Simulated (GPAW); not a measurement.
# Dielectric function and optical constants of CdTe

Aim: the dielectric function of CdTe, and the optical constants that follow from it. The cell comes from an older database entry, whose edges can differ from later determinations, mostly by under a per cent.

Method: DFT, PBE, plane-wave PAW (GPAW data sets), scalar-relativistic, RPA, optical limit, in GPAW 26.7.0.

The database entry behind the starting cell differs from later determinations by our own check (an axis about 1.1 % short against later determinations), so it need not match the best structure at ambient conditions.

**1. The structure**

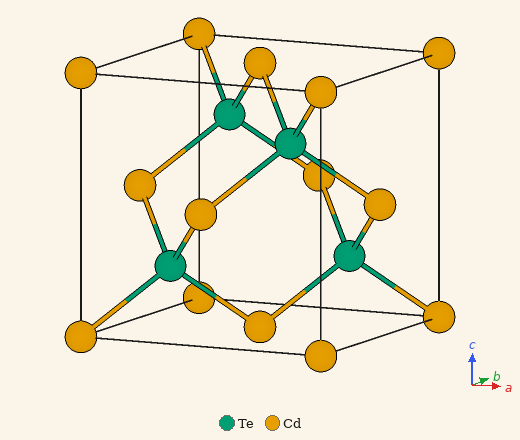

The cell as given, from a free direction (tellurium teal, cadmium orange). This picture shows the conventional cell, with its axes. Bonds to atoms that aren't drawn are left out. Some periodic images of atoms are drawn too.

**2. Ground state**

The self-consistent density comes first; it also tells whether there is a gap, which decides the occupations and the need for a Drude term.

This step: DFT, PBE, plane-wave PAW (GPAW data sets), scalar-relativistic, ground state (GPAW 26.7.0).

File gs.py:

```python
from ase import Atoms
from ase.dft.bandgap import bandgap
from gpaw import GPAW, PW, FermiDirac

atoms = Atoms(['Te', 'Cd'],
              cell=[[0.000000000000, 3.205000000000, 3.205000000000],
                    [3.205000000000, 0.000000000000, 3.205000000000],
                    [3.205000000000, 3.205000000000, 0.000000000000]],
              scaled_positions=[[0.750000000000, 0.750000000000, 0.750000000000],
                                [0.000000000000, 0.000000000000, 0.000000000000]],
              pbc=[True, True, True])
atoms.calc = GPAW(mode=PW(550), xc='PBE', kpts={'size': (7, 7, 7), 'gamma': True},
                  occupations=FermiDirac(0.05), maxiter=150, txt='gs.txt')
print('energy (eV)', atoms.get_potential_energy())
print('Fermi level (eV)', atoms.calc.get_fermi_level())
print('valence electrons', atoms.calc.get_number_of_electrons())
print('gap (eV)', bandgap(atoms.calc, output=None)[0])
print('direct gap (eV)', bandgap(atoms.calc, direct=True, output=None)[0])
atoms.calc.write('gs.gpw')
```

On the command line:

```
$ OMP_NUM_THREADS=1 python gs.py
```

Numbers of over 12 decimals in the logs are rounded to 6 here.

What it wrote:

```text
__  _  _
 | _ |_)|_||  |
 |__||  | ||/\| - 26.7.0

Versions:
  Python: 3.12.14
  ASE:    3.29.0
  Numpy:  2.5.5
  Scipy:  1.18.1
  Libxc:  7.0.0

Input parameters:
  mode=PW(ecut=550.0),
  kpts=MonkhorstPack(size=(7, 7, 7), gamma=True),
  maxiter=150,
  occupations=Occupations(name='fermi-dirac', width=0.05, fixmagmom=False),
  xc=XC(name='PBE')

Diagonalizing LCAO Hamiltonian
Converting LCAO to pw mode

                      Te

       Cd

Atoms  # Å, Bohr magnetons
|   | symbol |        x |        y |        z |    initial magnetic moments |
| 0 |     Te | 4.807500 | 4.807500 | 4.807500 | ( 0.0000,  0.0000,  0.0000) |
| 1 |     Cd | 0.000000 | 0.000000 | 0.000000 | ( 0.0000,  0.0000,  0.0000) |

Unit cell  # Å
| periodic |        x |        y |        z |  lengths |    angles |
|      yes | 0.000000 | 3.205000 | 3.205000 | 4.532554 | 60.000000 |
|      yes | 3.205000 | 0.000000 | 3.205000 | 4.532554 | 60.000000 |
|      yes | 3.205000 | 3.205000 | 0.000000 | 4.532554 | 60.000000 |

Number of symmetries: 24
Symmetry operations  # r_c * U_cc + t_c -> r_c
|    | kind |            matrix            |
|  0 |  E   |  1, 0, 0,  0, 1, 0,  0, 0, 1 |
|  1 |  σ   |  1, 0, 0,  0, 0, 1,  0, 1, 0 |
|  2 |  σ   |  1, 0,-1,  0, 1,-1,  0, 0,-1 |
|  3 |  C3  |  1, 0,-1,  0, 0,-1,  0, 1,-1 |
|  4 |  C3  |  1,-1, 0,  0,-1, 1,  0,-1, 0 |
|  5 |  σ   |  1,-1, 0,  0,-1, 0,  0,-1, 1 |
|  6 |  σ   |  0, 1, 0,  1, 0, 0,  0, 0, 1 |
|  7 |  C3  |  0, 1, 0,  0, 0, 1,  1, 0, 0 |
|  8 |  C2  |  0, 1,-1,  1, 0,-1,  0, 0,-1 |
|  9 |  S4  |  0, 1,-1,  0, 0,-1,  1, 0,-1 |
| 10 |  C3  |  0, 0, 1,  1, 0, 0,  0, 1, 0 |
| 11 |  σ   |  0, 0, 1,  0, 1, 0,  1, 0, 0 |
| 12 |  S4  |  0, 0,-1,  1, 0,-1,  0, 1,-1 |
| 13 |  C3  |  0, 0,-1,  0, 1,-1,  1, 0,-1 |
| 14 |  S4  |  0,-1, 1,  1,-1, 0,  0,-1, 0 |
| 15 |  C2  |  0,-1, 1,  0,-1, 0,  1,-1, 0 |
| 16 |  C3  |  0,-1, 0,  1,-1, 0,  0,-1, 1 |
| 17 |  S4  |  0,-1, 0,  0,-1, 1,  1,-1, 0 |
| 18 |  S4  | -1, 1, 0, -1, 0, 1, -1, 0, 0 |
| 19 |  C3  | -1, 1, 0, -1, 0, 0, -1, 0, 1 |
| 20 |  C3  | -1, 0, 1, -1, 1, 0, -1, 0, 0 |
| 21 |  S4  | -1, 0, 1, -1, 0, 0, -1, 1, 0 |
| 22 |  σ   | -1, 0, 0, -1, 1, 0, -1, 0, 1 |
| 23 |  C2  | -1, 0, 0, -1, 0, 1, -1, 1, 0 |

BZ-sampling:
  Number of BZ points: 343
  Number of IBZ points: 20

  Monkhorst-Pack size: [7, 7, 7]
  Monkhorst-Pack shift: [0, 0, 0]

K-points  # in reciprocal-cell coordinates
|     |                                coordinates |     weight |
|   0 | (  0.00000000,   0.00000000,   0.00000000) | 0.00291545 |
|   1 | (  0.14285714,   0.14285714,   0.00000000) | 0.01749271 |
|   2 | (  0.14285714,   0.14285714,   0.14285714) | 0.02332362 |
|   3 | (  0.28571429,   0.14285714,   0.14285714) | 0.03498542 |
|   4 | (  0.28571429,   0.28571429,   0.00000000) | 0.01749271 |
|   5 | (  0.28571429,   0.28571429,   0.14285714) | 0.06997085 |
|   6 | (  0.28571429,   0.28571429,   0.28571429) | 0.02332362 |
|   7 | (  0.42857143,  -0.28571429,  -0.28571429) | 0.03498542 |
|   8 | (  0.42857143,   0.28571429,  -0.42857143) | 0.13994169 |
|   9 | (  0.42857143,   0.28571429,  -0.28571429) | 0.06997085 |
| ... |                                            |            |
|  19 | (  0.42857143,   0.42857143,   0.42857143) | 0.02332362 |

Plane wave coefficients: 1948
Cutoff: 550.0 eV

Spin-components: 1 (collinear spins)
Bands:           13
Projectors:      11
Spin-degeneracy: 2
Datatype:        complex128

Parallelization:
  kpt:    1
  domain: 1
  band:   1

Density:
  Valence electrons: 18.0
  Components: 1
  Grid points: [25 25 25]
  Charge: 0.0  # |e|

Potential:
  Grid points: [25 25 25]

species:
  Te:
    name:    Tellurium
    id:
    Z:       52.0
    valence: 6
    core:    46
    charge:  0.0  # [|e|]
    compensation charges:
      type: gauss
      rc: 0.36  # [Å]
      lmax: 2
    cutoffs:
      filter: 2.09  # [Å]
      core: 3.17  # [Å]
    projectors
    | kind |    occ | energy [eV] | rcut [Å] |
    |   5s |  2.000 |     -15.089 |    1.180 |
    |   5p |  4.000 |      -5.955 |    1.196 |
    |    s |        |      12.123 |    1.180 |
    |    p |        |      21.256 |    1.196 |
    |    d |        |       0.000 |    1.238 |

    Using partial waves for Te as LCAO basis

  Cd:
    name:    Cadmium
    id:
    Z:       48.0
    valence: 12
    core:    36
    charge:  0.0  # [|e|]
    compensation charges:
      type: gauss
      rc: 0.38  # [Å]
      lmax: 2
    cutoffs:
      filter: 2.12  # [Å]
      core: 2.62  # [Å]
    projectors
    | kind |    occ | energy [eV] | rcut [Å] |
    |   5s |  2.000 |      -5.655 |    1.191 |
    |   5p |  0.000 |      -1.186 |    1.228 |
    |   4d | 10.000 |     -11.739 |    1.164 |
    |    s |        |      21.556 |    1.191 |
    |    p |        |      26.026 |    1.228 |
    |    d |        |      15.473 |    1.164 |

    Using partial waves for Cd as LCAO basis

Reference energy: -336963.801770  # eV

eigensolver:
  PPCG
  Converge bands: occupied
  niter=2

density mixing:
  MSR1-Mixer
  Pratt-step length: 0.05
  Maximum mixing coefficient: 0.75
  Old densities: 10
  SVD Regularization: 0.005
  Good broyden scale: 1.0
  Trust region scale: 1.0
  Backstep threshold: 4.0
  History deletion threshold: 6.0
  Fourier metric: weight=20.0, sigma=0.015

occupation numbers:
  Fermi-Dirac:
    width: 0.0500  # eV

poisson solver:
  ecut: 4400.0  # eV

xc functional:
  name: PBE with 2 nearest neighbor stencil

convergence criteria:
- Maximum [total energy] change in last 3 cyles: 0.0005 eV / valence electron
- Maximum integral of absolute [dens]ity change: 0.0001 electrons / valence electron
- Maximum integral of absolute [eigenst]ate change: 4e-08 eV^2 / valence electron
maximum number of iterations: 150

SCF iterations
|iter     |      energy | eigst |  dens |
|iter:   1||   -5.221568 | -0.34 |       |
|iter:   2||   -5.179142 | -2.30 | -1.25 |
|iter:   3||   -5.013248 | -1.45 | -1.30 |
|iter:   4||   -5.010277 | -2.94 | -1.74 |
|iter:   5||   -5.009853c| -3.54 | -2.18 |
|iter:   6||   -5.009917c| -4.99 | -2.81 |
|iter:   7||   -5.009922c| -6.19 | -3.50 |
|iter:   8||   -5.009922c| -6.97 | -4.15c|
|iter:   9||   -5.009922c| -7.69c| -5.13c|

Converged in 9 steps
SCF loop duration: 7.487 s (0.832 s/step)
Energy contributions relative to reference atoms: (reference = -336963.801770)

Energy contributions:
  Kinetic:          22.194750
  Coulomb:         -20.052680
  Zero:              0.259564
  External:          0.000000
  Xc:               -7.411555
  Entropy:          -0.000002
  Spinorbit:         0.000000
  ----------------------------
  Free energy:      -5.009923
  Extrapolated:     -5.009922

dipole moment: (-16.509095, -16.509095, -16.509095)  # |e|*Ang

Fermi level: 4.554
Eigenvalues  # (at kpt = [0.000, 0.000, 0.000])
| band index |      eig [eV] | occ [0-2] |
|          0 |        -7.269 |     2.000 |
|          1 |        -4.271 |     2.000 |
|          2 |        -4.271 |     2.000 |
|          3 |        -4.271 |     2.000 |
|          4 |        -3.983 |     2.000 |
|          5 |        -3.983 |     2.000 |
|          6 |         4.087 |     2.000 |
|          7 |         4.087 |     2.000 |
|          8 |         4.087 |     2.000 |
|          9 |         4.958 |     0.001 |
|         10 |         8.660 |     0.000 |
|         11 |         8.660 |     0.000 |
|         12 |         8.660 |     0.000 |

Gap: 0.871 eV
Transition (v -> c):
  (s=0, k=0, n=8, [0.00, 0.00, 0.00]) -> (s=0, k=0, n=9, [0.00, 0.00, 0.00])
No difference between direct/indirect transitions

--- standard output ---
energy (eV) -5.009922
Fermi level (eV) 4.553544
valence electrons 18.0
gap (eV) 0.871307
direct gap (eV) 0.871307
```

Elapsed: 9.1 s, on 1 thread of Arm Neoverse V1, shared host; peak memory 0.15 GiB.

Numbers from this step:

| Item | Value |
| --- | --- |
| energy | -5.010 eV |
| Fermi energy | 4.554 eV |
| gap on the k-mesh | 0.8713 eV |
| direct gap on the mesh | 0.8713 eV |
| electrons | 18 |

There is a gap, 0.87 eV on this mesh (points off the mesh can give less), so no carriers' term is needed.

**3. Bands for the response**

At the fixed density, many empty bands are solved on the mesh of the response, since the spectrum sums over them.

This step: DFT, PBE, plane-wave PAW (GPAW data sets), scalar-relativistic, bands at fixed density (GPAW 26.7.0).

File nscf.py:

```python
from ase.dft.bandgap import bandgap
from gpaw import GPAW, FermiDirac

calc = GPAW('gs.gpw').fixed_density(kpts={'size': (10, 10, 10), 'gamma': True}, nbands=52, convergence={'bands': 46},
                                    occupations=FermiDirac(0.001), txt='nscf.txt')
print('gap (eV)', bandgap(calc, output=None)[0])
print('direct gap (eV)', bandgap(calc, direct=True, output=None)[0])
print('top band over the Fermi level (eV)', min(calc.get_eigenvalues(kpt=k)[45] for k in range(len(calc.get_ibz_k_points()))) - calc.get_fermi_level())
calc.write('full.gpw', mode='all')
```

On the command line:

```
$ OMP_NUM_THREADS=1 python nscf.py
```

What it wrote:

```text
Diagonalizing LCAO Hamiltonian
Converting LCAO to pw mode
convergence criteria:
- Maximum integral of absolute [eigenst]ate change: 4e-08 eV^2 / valence electron
maximum number of iterations: 150

SCF iterations
|iter     |      energy | eigst |  dens |
|iter:   1||             | +3.87 |       |
|iter:   2||             | +2.49 |       |
|iter:   3||             | +1.53 |       |
|iter:   4||             | +0.45 |       |
|iter:   5||             | -0.52 |       |
|iter:   6||             | -1.37 |       |
|iter:   7||             | -2.10 |       |
|iter:   8||             | -2.89 |       |
|iter:   9||             | -3.65 |       |
|iter:  10||             | -4.46 |       |
|iter:  11||             | -5.20 |       |
|iter:  12||             | -6.03 |       |
|iter:  13||             | -6.69 |       |
|iter:  14||             | -7.26 |       |
|iter:  15||             | -7.62c|       |
SCF steps: 15
  __  _  _
 | _ |_)|_||  |
 |__||  | ||/\| - 26.7.0

Versions:
  Python: 3.12.14
  ASE:    3.29.0
  Numpy:  2.5.5
  Scipy:  1.18.1
  Libxc:  7.0.0

Input parameters:
  mode=PW(ecut=550.0),
  convergence={'bands': 46},
  gpts=array([25, 25, 25]),
  kpts=MonkhorstPack(size=(10, 10, 10), gamma=True),
  maxiter=150,
  nbands=52,
  occupations=Occupations(name='fermi-dirac', width=0.001, fixmagmom=False),
  parallel={},
  xc=XC(name='PBE')

--- standard output ---
gap (eV) 0.871307
direct gap (eV) 0.871307
top band over the Fermi level (eV) 32.824722
```

Wall time 1.9 min (1 thread); peak memory 0.25 GiB.

**4. Dielectric function, RPA**

Local fields let the induced charge screen the field inside the cell, which as a rule lowers ε, most along directions where the density is uneven.

This step: DFT, PBE, plane-wave PAW (GPAW data sets), scalar-relativistic, RPA, optical limit (GPAW 26.7.0).

File df.py:

```python
from gpaw.response.df import DielectricFunction

df = DielectricFunction('full.gpw', frequencies={'type': 'nonlinear', 'domega0': 0.03, 'omega2': 8},
                        ecut=50,
                        eta=0.12,
                        nbands=46,
                        txt='df.txt')
for direction in ['x', 'z']:
    df.get_dielectric_function(xc='RPA', direction=direction, filename=f'df_{direction}.csv')
```

On the command line:

```
$ OMP_NUM_THREADS=1 python df.py
```

What it wrote:

```text
Using integrator: PointIntegrator
NonLinearFrequencyDescriptor(from 0.000 to 47.253 eV, 458 points)
Nonperiodic BCs:  [False False False]
Using integrator: PointIntegrator
NonLinearFrequencyDescriptor(from 0.000 to 47.253 eV, 458 points)
Nonperiodic BCs:  [False False False]

Calculating chi0 body with:
    Ground state adapter containing:
    Number of spins: 1
    Number of kpoints: 1000
    Number of irreducible kpoints: 47
    Number of completely occupied states: 9
    Number of partially occupied states: 9

    Linear response parametrization:
    q_c: [0.0, 0.0, 0.0]
    Number of frequency points: 458
    Planewave cutoff: 50.0
    Number of bands: 46
    Number of planewaves: 59
    Broadening (eta): 0.12

Integrating chi0 body.

Symmetries of q_c:
    Direct symmetries (Uq -> q): 24
    Indirect symmetries (TUq -> q): 24
In total 48 allowed symmetries.

47 groups of equivalent kpoints. 95.3% reduction.

Integral kind: spectral function

Calculating chi0 optical extensions with:
    Ground state adapter containing:
    Number of spins: 1
    Number of kpoints: 1000
    Number of irreducible kpoints: 47
    Number of completely occupied states: 9
    Number of partially occupied states: 9

    Linear response parametrization:
    Number of frequency points: 458
    Planewave cutoff: 50.0
    Number of bands: 46
    Number of planewaves: 59
    Broadening (eta): 0.12
Integrating chi0 head and wings.

Symmetries of q_c:
    Direct symmetries (Uq -> q): 24
    Indirect symmetries (TUq -> q): 24
In total 48 allowed symmetries.

47 groups of equivalent kpoints. 95.3% reduction.

Integral kind: spectral function wings
```

Elapsed: 13 s, on 1 thread; peak memory 0.31 GiB.

This step gave:

* electronic dielectric constant ε∞, mean over x, y and z (by symmetry where fewer were run): 8.365

Some rows of df_x.csv (energy; Re and Im without local fields; Re and Im with them):

```text
0.000000, 9.308794, -0.000000, 8.364976, 0.000000
0.429336, 9.634694, 0.236661, 8.679362, 0.230124
0.878195, 9.217436, 2.807825, 8.225925, 2.804850
1.347938, 9.986118, 0.844095, 8.883987, 0.803612
1.840057, 9.296649, 1.882907, 8.066522, 1.796606
2.356191, 10.519273, 4.760075, 9.120958, 4.397099
2.898142, 8.497528, 6.948089, 7.169612, 6.338897
3.467895, 5.811210, 7.939746, 4.671453, 7.241386
4.067647, 9.439028, 10.254530, 7.421973, 7.964920
4.699832, 1.342105, 11.566821, 1.674983, 9.346427
5.367152, -3.802300, 8.246692, -3.060333, 7.598281
6.072622, -2.844116, 6.807701, -1.447573, 5.816989
6.819608, -3.427574, 3.938225, -2.594467, 3.978759
7.611886, -2.645714, 2.950077, -1.672242, 3.027381
8.453705, -1.893537, 1.841808, -1.449349, 1.965802
9.349861, -1.187362, 1.192235, -0.914268, 1.249316
10.305790, -0.664343, 1.033178, -0.404207, 1.024399
11.327680, -0.536435, 0.877460, -0.225603, 0.978887
12.422601, -0.142040, 0.687098, 0.002262, 0.743118
13.598673, 0.058088, 0.675423, 0.189930, 0.620730
```

The Im ε, E ∥ x or z has structure finer than the step of the table below, so its rows give means over 1 eV, whole bins alone (the curve runs from 0 to 14.0 eV). Peaks (eV: height): 0.9: 2.80, 1.7: 3.74, 3.3: 8.35, 4.6: 11.6, 5.9: 6.85.

Sum at mesh points, not converged in k; values under the direct gap are tails of Lorentzian lines. Table of Im ε, E ∥ x or z by photon energy; means over each step:

```tsv
photon energy (eV)	Im ε, E ∥ x or z
1	1.20
2	3.04
3	6.70
4	7.41
5	9.28
6	5.48
7	4.07
8	2.36
9	1.54
10	1.12
11	0.961
12	0.770
13	0.671
```

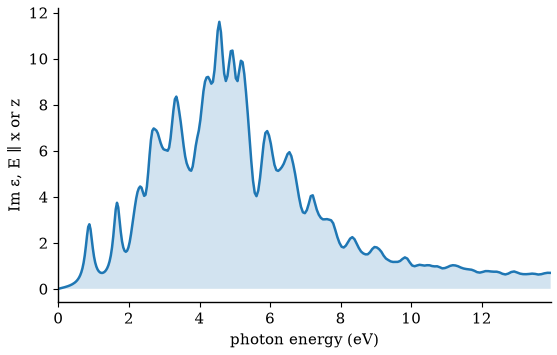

Im ε, E ∥ x or z against photon energy.

The reflectivity at normal incidence, E ∥ x or z has structure finer than the step of the table below, so its rows give means over 0.5 eV, whole bins alone (the curve runs from 0 to 14.0 eV). Peaks (eV: height): 5.42: 48.5, 6.07: 39.7, 6.82: 46.9, 7.91: 48.1, 8.52: 42.8, 9.22: 40.3, 9.96: 35.5.

Sum at mesh points, not converged in k. Table of reflectivity at normal incidence, E ∥ x or z by photon energy; means over each step:

```tsv
photon energy (eV)	reflectivity at normal incidence, E ∥ x or z (%)
0.5	24.8
1.0	23.5
1.5	26.1
2.0	26.5
2.5	30.0
3.0	29.7
3.5	29.1
4.0	30.8
4.5	37.1
5.0	40.3
5.5	40.4
6.0	36.3
6.5	39.3
7.0	41.0
7.5	41.7
8.0	43.1
8.5	39.6
9.0	35.1
9.5	34.6
10.0	31.5
10.5	26.4
11.0	22.2
11.5	23.1
12.0	19.7
12.5	17.1
13.0	14.3
13.5	12.2
```

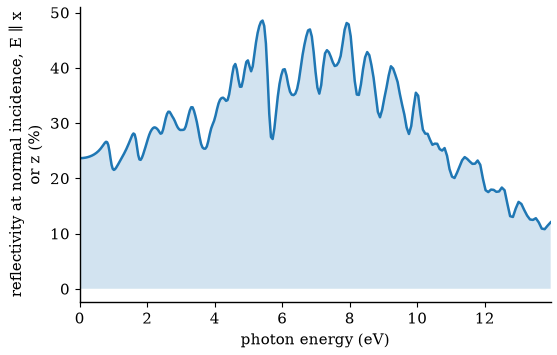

Reflectivity at normal incidence, E ∥ x or z, plotted against photon energy.

The Im ε, E ∥ x or z has structure finer than the step of the table below, so its rows give means over 1 eV, whole bins alone (the curve runs from 0 to 14.0 eV). Peaks (eV: height): without local fields 0.9: 2.81, 1.7: 3.85, 3.3: 9.38, 4.5: 15.0, 5.8: 9.42; with local fields 0.9: 2.80, 1.7: 3.74, 3.3: 8.35, 4.6: 11.6, 5.9: 6.85.

Sum at mesh points, not converged in k; values under the direct gap are tails of Lorentzian lines. Table of Im ε, E ∥ x or z by photon energy; means over each step:

```tsv
photon energy (eV)	without local fields	with local fields
1	1.22	1.20
2	3.25	3.04
3	7.47	6.70
4	9.30	7.41
5	11.2	9.28
6	7.12	5.48
7	4.26	4.07
8	2.27	2.36
9	1.53	1.54
10	1.14	1.12
11	0.953	0.961
12	0.708	0.770
13	0.692	0.671
```

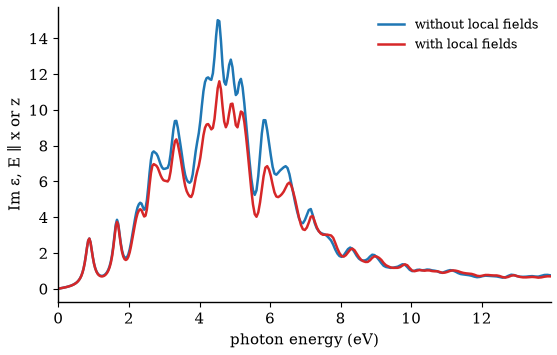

Im ε, E ∥ x or z, plotted against photon energy.

The loss function −Im 1/ε at q → 0, E ∥ x or z has structure finer than the step of the table below, so its rows give means over 0.5 eV, whole bins alone (the curve runs from 0 to 14.0 eV). Peaks (eV: height): 12.67: 1.57, 13.17: 1.52.

Sum at mesh points, not converged in k; values under the direct gap are tails of Lorentzian lines. The loss function −Im 1/ε at q → 0, E ∥ x or z by energy loss; means over each step:

```tsv
energy loss (eV)	loss function −Im 1/ε at q → 0, E ∥ x or z
0.5	0.00535
1.0	0.0229
1.5	0.0219
2.0	0.0267
2.5	0.0438
3.0	0.0658
3.5	0.0902
4.0	0.0713
4.5	0.0849
5.0	0.102
5.5	0.165
6.0	0.164
6.5	0.169
7.0	0.217
7.5	0.239
8.0	0.304
8.5	0.376
9.0	0.460
9.5	0.607
10.0	0.711
10.5	0.892
11.0	1.01
11.5	1.07
12.0	1.32
12.5	1.43
13.0	1.41
13.5	1.43
```

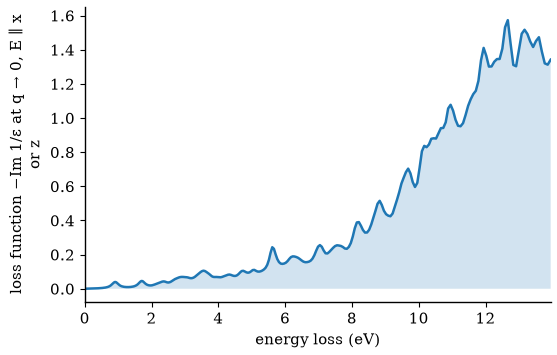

Loss function −Im 1/ε at q → 0, E ∥ x or z against energy loss.

Optical constants at common wavelengths, from n + ik = √ε:

```tsv
wavelength (nm)	n	k	R (%)	1/α
1550	3.08	0.345	26.6	357 nm
800	3.18	0.344	27.7	185 nm
633	3.04	0.278	25.9	181 nm
532	3.13	0.709	28.6	60 nm
405	2.90	1.038	28.8	31 nm
365	2.73	1.460	31.9	20 nm
248	2.21	2.160	40.9	9.1 nm
```

Below the direct gap, k and the depth come from the tails of the Lorentzian lines, not from transitions.

Rows near the edge hang on the gap, which this functional as a rule makes too small, and phonon-assisted absorption is left out.

**5. What came out**

```
electronic dielectric constant ε∞, mean over x, y and z (by symmetry where fewer were run) (RPA) : 8.37
```

**Reading.** At this level (PBE, RPA) CdTe has ε∞ = 8.37 and n = 3.08 at 1550 nm. On the mesh the gap is 0.87 eV and the least direct gap 0.87 eV. Local fields change the static value along x from 9.31 to 8.37 (-10 %). Excitons and phonon-assisted transitions are missing; PBE gaps are as a rule too small, which pulls the onset down and ε∞ up. Spin-orbit coupling is left out although heavy atoms are present. In this version of GPAW the matrix elements of the optical limit are incomplete, which can lower ε − 1 by up to a tenth where first-row anions or d states rule, and shift it by more in d metals. The sum runs over mesh points 0.17 Å⁻¹ apart with no interpolation, so peaks are partly noise of the mesh; over so small a direct gap single mesh points weigh heavily, so ε∞, n and their changes from run to run can be far off.

[Machine, clock and banner lines and Python warnings are left out of the logs.]

[Logs are printed without paths, hosts, clocks, repeated set-up lines and the standing remarks that a program may print on its own settings, such as how far it seeks lower states.]

[Hosts, paths, dates, database ids (printed as entryN), source tags and the programs' standing remarks are cut or masked in the printed files.]
